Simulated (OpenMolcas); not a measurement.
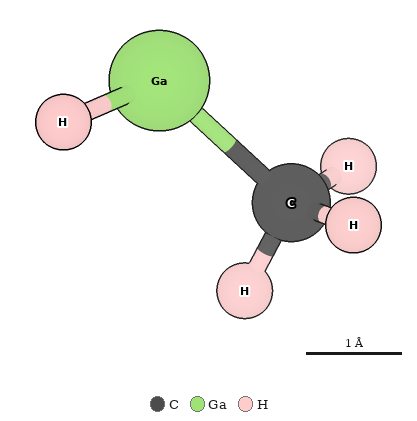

**Figure 1.** The structure (ball-and-stick view, seen at a tilt). Sticks mark near contacts.

## Property calculation, with input and output: CH4Ga (part 1 of 2)

The run: property calculation of CH4Ga, multiplicity 2, SMILES [CH3][GaH]. Method and program: M06-HF/ANO-S-MB, UKS, PCM solvent acetone (OpenMolcas 26.06).

The geometry comes from this level: PBE0-D4/def2-TZVP.

## The input
```
* CH4Ga Kohn-Sham DFT

&GATEWAY
 XBAS
 C.ANO-S-MB
 Ga.ANO-S-MB
 H.ANO-S-MB
 End of Basis
 ZMAT
 C1
 Ga2 1 1.989845
 H3 1 1.088881 2 113.10763
 H4 1 1.094527 3 109.13126 2 -120.89975
 H5 1 1.094245 3 109.31474 4 -117.70934
 H6 2 1.602646 1 119.26959 3 177.57156
 End of ZMAT
 RICD
 aCD
 RF-Input
 PCM-Model
 Solvent=acetone
 End of RF-Input

&SEWARD

&SCF
 UHF
 Spin=2
 KSDFT=M06HF
 PrOrbitals=1 2

&LOPROP
 NoField
```

Machine: 1 thread of Arm Neoverse V2, 24 GiB of memory available, shared host.

Launch command:
```bash
export MOLCAS_MEM=1860
pymolcas calc.input > calc.log
```

## Output
```
--- Start Module: gateway ---

                                              &GATEWAY

                       available to each process: 1.9 GB of memory, 1 thread

++    Symmetry information:
      ---------------------

                    Character Table for C1

                             E
                    a        1  x, y, xy, Rz, z, xz, Ry, yz, Rx, I
--

++    Basis set information:
      ----------------------

      Basis set label: C.ANO-S...2S1P.

      Electronic valence basis set:
      ------------------
      Associated Effective Charge   6.000000 au
      Associated Actual Charge      6.000000 au
      Nuclear Model: Point charge

      Shell  nPrim  nBasis  Cartesian Spherical Contaminant
         s      10       2        X
         p       6       1        X

      Basis set label: GA.ANO-S...4S3P1D.

      Electronic valence basis set:
      ------------------
      Associated Effective Charge  31.000000 au
      Associated Actual Charge     31.000000 au
      Nuclear Model: Point charge

      Shell  nPrim  nBasis  Cartesian Spherical Contaminant
         s      17       4        X
         p      15       3        X
         d       9       1                 X

      Basis set label: H.ANO-S...1S.

      Electronic valence basis set:
      ------------------
      Associated Effective Charge   1.000000 au
      Associated Actual Charge      1.000000 au
      Nuclear Model: Point charge

      Shell  nPrim  nBasis  Cartesian Spherical Contaminant
         s       7       1        X
--

++    Molecular structure info:
      -------------------------

                    ************************************************
                    **** Cartesian Coordinates / bohr, angstrom ****
                    ************************************************

     Center  Label                x              y              z                     x              y              z
        1      C1               0.000000       0.000000       0.000000              0.000000       0.000000       0.000000
        2      GA2              0.000000       0.000000       3.760262              0.000000       0.000000       1.989845
        3      H3               1.892597       0.000000      -0.807559              1.001519       0.000000      -0.427342
        4      H4              -1.017322      -1.676767      -0.656966             -0.538344      -0.887307      -0.347651
        5      H5              -1.027991       1.665813      -0.666481             -0.543989       0.881510      -0.352687
        6      H6              -2.639530       0.111942       5.240985             -1.396779       0.059237       2.773410

                    ***************************************
                    *    InterNuclear Distances / bohr    *
                    ***************************************

               1 C1            2 GA2           3 H3            4 H4            5 H5            6 H6
    1 C1       0.000000
    2 GA2      3.760262        0.000000
    3 H3       2.057687        4.944382        0.000000
    4 H4       2.068356        4.833052        3.361824        0.000000
    5 H5       2.067823        4.840222        3.365214        3.342611        0.000000
    6 H6       5.869205        3.028562        7.558941        6.373136        6.317415        0.000000

                    *******************************************
                    *    InterNuclear Distances / angstrom    *
                    *******************************************

               1 C1            2 GA2           3 H3            4 H4            5 H5            6 H6
    1 C1       0.000000
    2 GA2      1.989845        0.000000
    3 H3       1.088881        2.616454        0.000000
    4 H4       1.094527        2.557541        1.779001        0.000000
    5 H5       1.094245        2.561335        1.780795        1.768833        0.000000
    6 H6       3.105850        1.602646        4.000019        3.372518        3.343032        0.000000

                    **************************************
                    *    Valence Bond Angles / degree    *
                    **************************************
                          Atom centers                 Phi
                      3 H3       1 C1       4 H4       109.13
                      3 H3       1 C1       5 H5       109.31
                      4 H4       1 C1       5 H5       107.83
--

            Nuclear Potential Energy             89.87100526 au

--- Stop Module: gateway /rc=_RC_ALL_IS_WELL_ ---

--- Start Module: seward ---

                                              &SEWARD

                       available to each process: 1.9 GB of memory, 1 thread

               SEWARD will generate:
                  Multipole Moment integrals up to order  2
                  Kinetic Energy integrals
                  Nuclear Attraction integrals (point charge)
                  One-Electron Hamiltonian integrals
                  Velocity integrals
                  Reaction Field integrals (PCM)
                  Orbital angular momentum around ( -0.0331   0.0012   3.0876 )
                  Velocity quadrupole around ( -0.0331   0.0012   3.0876 )
                  RI decomposed two-electron repulsion integrals stored Cholesky style
                   - aCD auxiliary basis
                   - CD Threshold:   1.00E-04

                   Integrals are discarded if absolute value <: 1.00E-14
                   Integral cutoff threshold is set to       <: 1.00E-16

            Nuclear Potential Energy             89.87100526 au

      Basis set specifications :
      Symmetry species         a
      Basis functions           27

--- Stop Module: seward /rc=_RC_ALL_IS_WELL_ ---
--- Module seward spent 1 second ---

--- Start Module: scf ---

                                                &SCF

                       available to each process: 1.9 GB of memory, 1 thread

++    Input section:
      --------------

      Header of the integral files:

      Cartesian coordinates in angstrom:
      -----------------------------------------------------
      No.  Label        X            Y            Z
      -----------------------------------------------------
       1   C1         0.00000000   0.00000000   0.00000000
       2   GA2        0.00000000   0.00000000   1.98984500
       3   H3         1.00151925   0.00000000  -0.42734181
       4   H4        -0.53834385  -0.88730711  -0.34765120
       5   H5        -0.54398930   0.88151004  -0.35268657
       6   H6        -1.39677886   0.05923693   2.77340993
      -----------------------------------------------------
      Nuclear repulsion energy =   89.87100526
--

++    Orbital specifications:
      -----------------------

      Symmetry species               1
                                     a
      Frozen orbitals                0
      Occupied orbitals alpha       21
      Occupied orbitals beta        20
      Secondary orbitals alpha       6
      Secondary orbitals beta        7
      Deleted orbitals               0
      Total number of orbitals      27
      Number of basis functions     27
--

      Molecular charge                           0.000

      Polarizable Continuum Model (PCM) activated
      Solvent: acetone
      Version: Dielectric
      Average area for surface element on the cavity boundary: 0.4000 angstrom^2
      Minimum radius for added spheres: 0.2000 angstrom
      Calculation type: equilibrium

      Numerical integration parameters
      --------------------------------
      Radial quadrature type:                         MHL
      Size of radial grid:                            75
      Lebedev angular grid:                           29
      Angular grid pruned with the crowding factor:  3.00E+00
                                 and fading factor:  6.00E+00
      Screening threshold for integral computation:   1.00E-11
      Radial quadrature accuracy:                     1.00E-25
      Maximum batch size:                             128
      AO values are stored on disk
      The same grid will be used for all iterations.

      DFT functional specifications
      -----------------------------
      Using Libxc version: 6.2.2
      Please cite the following reference:
      S. Lehtola, C. Steigemann, M. J.T. Oliveira, and M. A.L. Marques.,  SoftwareX 7, 1–5 (2018) doi:10.1016/j.softx.2017.11.002

      * Minnesota M06-HF hybrid exchange functional
      * Minnesota M06-HF correlation functional

++    Optimization specifications:
      ----------------------------

      SCF Algorithm: LK-RI/DF USCF
      LK screening threshold:                     4.50E-02
      Local-Exchange (LK) algorithm.
       - the density matrix is decomposed
      The actual AO density is used
      Number of density matrices in core                 5
      Maximum number of NDDO SCF iterations            400
      Maximum number of HF SCF iterations              400
      Threshold for SCF energy change             1.00E-09
      Threshold for density matrix                1.00E-04
      Threshold for Fock matrix                   1.50E-04
      Threshold for linear dependence             1.00E-09
      Threshold at which DIIS is turned on        1.50E-01
      Maximum depth in the DIIS procedure                5
      Maximum depth in the BFGS Hessian update          30
      Threshold at which QNR/C2DIIS is turned on  7.50E-02
      Threshold for Norm(delta) (QNR/C2DIIS)      1.00E-03
      All orbitals punched on: UHFORB
--

      Input vectors read from INPORB
      Orbital file label: *Guess orbitals

++ Convergence information
                               UHF M06HF      iterations: Energy and convergence statistics

Iter     Tot. M06HF      One-elec.       Two-elec.     Energy      Max Dij or  Max Fij      DNorm      TNorm      AccCon     Time
         Energy          Energy          Energy        Change      Delta Norm                                                in Sec.

 The total and one-electron energies are shifted by a value of      1000. a.u.

   1  -965.196648576 -1604.341495152   704.417422512   0.00E+00    2.02E-01*   1.28E-01*    8.86E+00   1.96E+02   None         0.
   2  -965.277323853 -1606.276012099   706.271264182  -8.07E-02*   1.24E-01*   3.28E-02*    8.86E+00   1.96E+02   EDIIS        0.
   3  -965.287423685 -1605.799062992   705.784215243  -1.01E-02*   4.09E-02*   1.16E-02*    8.84E+00   1.96E+02   c2DIIS       0.
   4  -965.289266650 -1606.026397516   706.009706802  -1.84E-03*   3.65E-02*   5.48E-03*    8.84E+00   1.96E+02   QNRc2DIIS    0.
   5  -965.289514269 -1606.016378039   705.999439706  -2.48E-04*   3.06E-02*   2.38E-03*    8.84E+00   1.96E+02   QNRc2DIIS    0.
   6  -965.289579015 -1606.035529251   706.018526172  -6.47E-05*   3.68E-03*   7.67E-04*    8.84E+00   1.96E+02   QNRc2DIIS    0.
   7  -965.289582662 -1606.025983598   706.008976872  -3.65E-06*   3.64E-03*   3.72E-04*    8.84E+00   1.96E+02   QNRc2DIIS    0.
   8  -965.289583769 -1606.023789572   706.006781738  -1.11E-06*   7.43E-04    4.66E-05     8.84E+00   1.96E+02   QNRc2DIIS    0.
   9  -965.289583812 -1606.023862888   706.006855012  -4.25E-08*   7.97E-05    8.00E-06     8.84E+00   1.96E+02   QNRc2DIIS    0.
  10  -965.289583813 -1606.023884842   706.006876965  -8.74E-10    5.54E-05    4.17E-06     8.84E+00   1.96E+02   QNRc2DIIS    0.

       Convergence after  10 Iterations
--

 *****************************************************************************************************************************
 *                                             SCF/KS-DFT Program, Final results                                             *
 *                                                       Final Results                                                       *
 *****************************************************************************************************************************

::    Total KS-DFT energy                           -1965.2895838129
      One-electron energy                           -2606.0238848421
      Two-electron energy                             706.0068769651
      Nuclear repulsion energy                        -65.2725759359
      Kinetic energy (interpolated)                  1962.4407790233
      Virial theorem                                    1.0014516641
      Total spin, S(S+1)                                0.7504900569
      Total spin, S                                     0.5002449984
      Max non-diagonal density matrix element           0.0000378466
      Max non-diagonal Fock matrix element              0.0000036124

      All orbitals with orbital energies smaller than  E(LUMO)+0.5 are printed

++    Molecular orbitals:
      -------------------

      Title: UKS-DFT orbitals (alpha)

      Molecular orbitals for symmetry species 1: a

      Basis set list:
        1 C1     1s                 10 GA2    2px                19 GA2    3d2-
        2 C1     2s                 11 GA2    3px                20 GA2    3d1-
        3 C1     2px                12 GA2    4px                21 GA2    3d0
        4 C1     2py                13 GA2    2py                22 GA2    3d1+
        5 C1     2pz                14 GA2    3py                23 GA2    3d2+
        6 GA2    1s                 15 GA2    4py                24 H3     1s
        7 GA2    2s                 16 GA2    2pz                25 H4     1s
        8 GA2    3s                 17 GA2    3pz                26 H5     1s
        9 GA2    4s                 18 GA2    4pz                27 H6     1s

  Index Energy  Occupation Coefficients ...

    1 -377.2517    1.0000          6 GA2    1s     ( 0.995),

    2  -47.3305    1.0000          7 GA2    2s     ( 0.987),

    3  -42.1898    1.0000         13 GA2    2py    ( 0.998),

    4  -42.1898    1.0000         10 GA2    2px    ( 0.886),    16 GA2    2pz    ( 0.461),

    5  -42.1883    1.0000         10 GA2    2px    (-0.460),    16 GA2    2pz    ( 0.887),

    6  -11.0430    1.0000          1 C1     1s     ( 1.000),

    7   -6.0253    1.0000          8 GA2    3s     ( 0.993),

    8   -4.3426    1.0000         14 GA2    3py    ( 0.999),

    9   -4.3418    1.0000         11 GA2    3px    ( 0.931),

   10   -4.3392    1.0000         17 GA2    3pz    ( 0.932),

   11   -1.2825    1.0000         21 GA2    3d0    ( 0.486),    23 GA2    3d2+   ( 0.869),

   12   -1.2798    1.0000         19 GA2    3d2-   ( 0.915),

   13   -1.2783    1.0000         20 GA2    3d1-   ( 0.881),

   14   -1.2782    1.0000         21 GA2    3d0    (-0.733),    22 GA2    3d1+   (-0.463),    23 GA2    3d2+   ( 0.400),

   15   -1.2760    1.0000         22 GA2    3d1+   ( 0.871),

   16   -0.9011    1.0000          2 C1     2s     ( 0.667),

   17   -0.5945    1.0000          5 C1     2pz    ( 0.359),     9 GA2    4s     ( 0.589),    27 H6     1s     ( 0.317),

   18   -0.5771    1.0000          3 C1     2px    ( 0.611),    24 H3     1s     ( 0.379),

   19   -0.5750    1.0000          4 C1     2py    ( 0.630),    25 H4     1s     (-0.398),    26 H5     1s     ( 0.354),

   20   -0.4498    1.0000          5 C1     2pz    (-0.603),    18 GA2    4pz    ( 0.342),    27 H6     1s     ( 0.478),

   21   -0.3023    1.0000          5 C1     2pz    (-0.329),     9 GA2    4s     ( 0.609),    12 GA2    4px    ( 0.653),    18 GA2    4pz    ( 0.346),
                                  27 H6     1s     (-0.335),

   22   -0.0168    0.0000         15 GA2    4py    ( 1.036),

   23    0.1553    0.0000          2 C1     2s     ( 0.888),     5 C1     2pz    ( 0.656),     9 GA2    4s     (-0.749),    18 GA2    4pz    ( 1.060),

   24    0.2430    0.0000          9 GA2    4s     (-0.646),    12 GA2    4px    ( 1.021),    27 H6     1s     ( 1.233),

   25    0.4803    0.0000          4 C1     2py    ( 1.245),    25 H4     1s     ( 1.083),    26 H5     1s     (-0.998),

--

++    Static properties:
      ------------------

      LoProp Charges per center

                   C1       GA2      H3       H4       H5       H6
      Nuclear      6.0000  31.0000   1.0000   1.0000   1.0000   1.0000
      Electronic  -6.7595 -30.5658  -0.8584  -0.8547  -0.8550  -1.1067

      Total       -0.7595   0.4342   0.1416   0.1453   0.1450  -0.1067
--

      All orbitals with orbital energies smaller than  E(LUMO)+0.5 are printed

++    Molecular orbitals:
      -------------------

      Title: UKS-DFT orbitals (beta)

      Molecular orbitals for symmetry species 1: a

      Basis set list:
        1 C1     1s                 10 GA2    2px                19 GA2    3d2-
        2 C1     2s                 11 GA2    3px                20 GA2    3d1-
        3 C1     2px                12 GA2    4px                21 GA2    3d0
        4 C1     2py                13 GA2    2py                22 GA2    3d1+
        5 C1     2pz                14 GA2    3py                23 GA2    3d2+
        6 GA2    1s                 15 GA2    4py                24 H3     1s
        7 GA2    2s                 16 GA2    2pz                25 H4     1s
        8 GA2    3s                 17 GA2    3pz                26 H5     1s
        9 GA2    4s                 18 GA2    4pz                27 H6     1s

  Index Energy  Occupation Coefficients ...

    1 -377.2500    1.0000          6 GA2    1s     ( 0.995),

    2  -47.3276    1.0000          7 GA2    2s     ( 0.987),

    3  -42.1890    1.0000         13 GA2    2py    ( 0.999),

    4  -42.1875    1.0000         10 GA2    2px    (-0.617),    16 GA2    2pz    ( 0.786),

    5  -42.1870    1.0000         10 GA2    2px    ( 0.785),    16 GA2    2pz    ( 0.618),

    6  -11.0424    1.0000          1 C1     1s     ( 1.000),

    7   -6.0197    1.0000          8 GA2    3s     ( 0.993),

    8   -4.3409    1.0000         14 GA2    3py    ( 0.999),

    9   -4.3390    1.0000         11 GA2    3px    (-0.601),    17 GA2    3pz    ( 0.799),

   10   -4.3355    1.0000         11 GA2    3px    ( 0.798),    17 GA2    3pz    ( 0.602),

   11   -1.2808    1.0000         21 GA2    3d0    ( 0.544),    23 GA2    3d2+   ( 0.823),

   12   -1.2783    1.0000         19 GA2    3d2-   ( 0.712),    20 GA2    3d1-   (-0.699),

   13   -1.2776    1.0000         19 GA2    3d2-   (-0.697),    20 GA2    3d1-   (-0.713),

   14   -1.2766    1.0000         21 GA2    3d0    ( 0.759),    22 GA2    3d1+   ( 0.487),    23 GA2    3d2+   (-0.421),

   15   -1.2731    1.0000         22 GA2    3d1+   ( 0.860),

   16   -0.8949    1.0000          2 C1     2s     ( 0.662),

   17   -0.5790    1.0000          3 C1     2px    (-0.589),    24 H3     1s     (-0.435),

   18   -0.5744    1.0000          4 C1     2py    ( 0.632),    25 H4     1s     (-0.384),    26 H5     1s     ( 0.373),

   19   -0.5517    1.0000          5 C1     2pz    ( 0.380),     9 GA2    4s     ( 0.533),    27 H6     1s     ( 0.318),
```

Timing: the OpenMolcas run behind this (6 atoms in its input) needed 7.2 s (wall time) on one thread of Arm Neoverse V2. The machine was shared, so the time is rough.
